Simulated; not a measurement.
# AlBH₅ (doublet): trial inputs and their diagnosis at distance Al1–H4 along a hydrogen transfer = 1.810 Å

2 inputs are run for AlBH₅ (doublet) as typed; the log has to tell whether the result can be used and what must change.

Method: the settings change from run to run; program: unnamed code, Gaussian basis.

8 further runs of the same task are left out: 2 for a mislabelled method, 5 that didn't finish, 1 set aside as unsound or not needed.

### 1 The geometry

The geometry derives from fragments relaxed apart (PBE0/def2-TZVP) and kept rigid, so it is no stationary point. A hydrogen atom is moved between rigid fragments.

7 atoms, charge 0, spin multiplicity 2.

Atoms are counted from 1 here; the program's logs count them from 0.

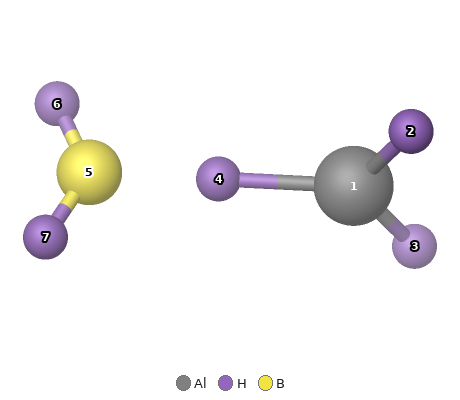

The geometry (aluminium grey, hydrogen purple, boron yellow); atoms are numbered from 1 in the order of the file.

### 2 Attempt 1

The input, in.yaml:

```yaml
crystal:
  periodic: [false, false, false]
  atoms:
    - {symbol: Al, position_ang: [-1.089650, 0.000000, 0.000000]}
    - {symbol: H, position_ang: [-1.882574, 1.373384, 0.000000]}
    - {symbol: H, position_ang: [-1.882574, -1.373384, 0.000000]}
    - {symbol: H, position_ang: [0.720350, 0.000000, 0.000000]}
    - {symbol: B, position_ang: [2.451350, 0.000000, 0.000000]}
    - {symbol: H, position_ang: [2.960423, 0.000000, 1.077008]}
    - {symbol: H, position_ang: [2.960423, 0.000000, -1.077008]}
basis:
  gaussian: {orbitals: "6-31G*"}
magnetization: {spin_polarized: false, initial_magnetization: 1}
correlation: {method: sc_nevpt2, electrons: valence, active_space: {window: {electrons: 1, orbitals: 8}}}
scf: {lower_state_search: light}
output: {forces: true}
```

Launch:

```
> dft run in.yaml --threads 1 --pin off --events-out ev --progress --plain --max-ram 2393MiB
```

The program printed:

```text
Functional definition: HF
  name "HF"
  cite "Fock, Z. Phys. 61, 126 (1930) doi:10.1007/BF01340294"
  parent pbe
  exchange = exact_x
  correlation = 0
464 factors; integrals over basis functions are off by at most 7.1e-4 eV
mean field evaluation 1: about -7327.8162 eV, gradient 1.1e1 eV
mean field evaluation 2: about -7327.8396 eV, gradient 1.1e1 eV
mean field evaluation 4: about -7328.8394 eV, gradient 9.1e-1 eV
mean field evaluation 8: about -7328.8612 eV, gradient 2.4e-1 eV
mean field evaluation 16: about -7327.9217 eV, gradient 8.2e0 eV
mean field evaluation 32: about -7327.7472 eV, gradient 1.5e-4 eV
mean field evaluation 64: about -7328.8642 eV, gradient 9.0e-2 eV
mean field evaluation 96: about -7327.7359 eV, gradient 1.1e0 eV
mean field -7328.86424996 eV, -269.3307935033 hartree, gradient 1.8e-6 eV, S^2 0.750000; 10 other end points of the search recorded, 0 dependent functions left out
reference -7328.86424996 eV, -269.3307935033 hartree; 12, 11 occupied and 32, 33 virtual orbitals, 464 factors
state -7328.86424996 eV, -269.3307935033 hartree
state -7328.86424996 eV, -269.3307935033 hartree; corrected -7332.20206622 eV, -269.4534559887 hartree
WARN: 7 active orbitals are nearly empty or full. The corrections depend on them more than the energy does, and are more stable in an active space without them
the calculation of the forces begins
Error: an active orbital is full or empty, and SC-NEVPT2 has no forces then: leave it out of the active space
```

Run time: 1.5 s. Hardware: 1 thread of AMD EPYC 9R14, shared host.

What is wrong: The run stopped with an error. It says: «an active orbital is full or empty, and SC-NEVPT2 has no forces then: leave it out of the active space». Cure: drop the forces, or choose an active space whose orbitals are all partly filled.

### 3 Attempt 2

The input, in.yaml:

```yaml
crystal:
  periodic: [false, false, false]
  atoms:
    - {symbol: Al, position_ang: [-1.089650, 0.000000, 0.000000]}
    - {symbol: H, position_ang: [-1.882574, 1.373384, 0.000000]}
    - {symbol: H, position_ang: [-1.882574, -1.373384, 0.000000]}
    - {symbol: H, position_ang: [0.720350, 0.000000, 0.000000]}
    - {symbol: B, position_ang: [2.451350, 0.000000, 0.000000]}
    - {symbol: H, position_ang: [2.960423, 0.000000, 1.077008]}
    - {symbol: H, position_ang: [2.960423, 0.000000, -1.077008]}
basis:
  gaussian: {orbitals: cc-pVDZ}
magnetization: {spin_polarized: false, initial_magnetization: 1}
correlation: {method: sc_nevpt2, electrons: outside_noble_gas}
scf: {lower_state_search: light}
output: {forces: true}
```

The command is unchanged.

The program printed:

```text
Error: this correlation method needs an active space: name one as the reference
```

Run time: 0.03 s. Hardware: 1 thread of AMD EPYC 9R14, shared host.

**Diagnosis.** The run was refused. This method needs an active space and has none. Cure: add an active_space block.

### 4 Summary

| attempt | level | ended | cause | time |
| --- | --- | --- | --- | --- |
| 1 | NEVPT2(1,8)/6-31G* | stopped by an error | an active orbital is full or empty, and SC-NEVPT2 has no forces then: leave it out of the active space | 1.5 s |
| 2 | 'sc_nevpt2'/cc-pVDZ | refused | this method needs an active space and has none | 0.03 s |

1 stopped by an error, 1 refused.
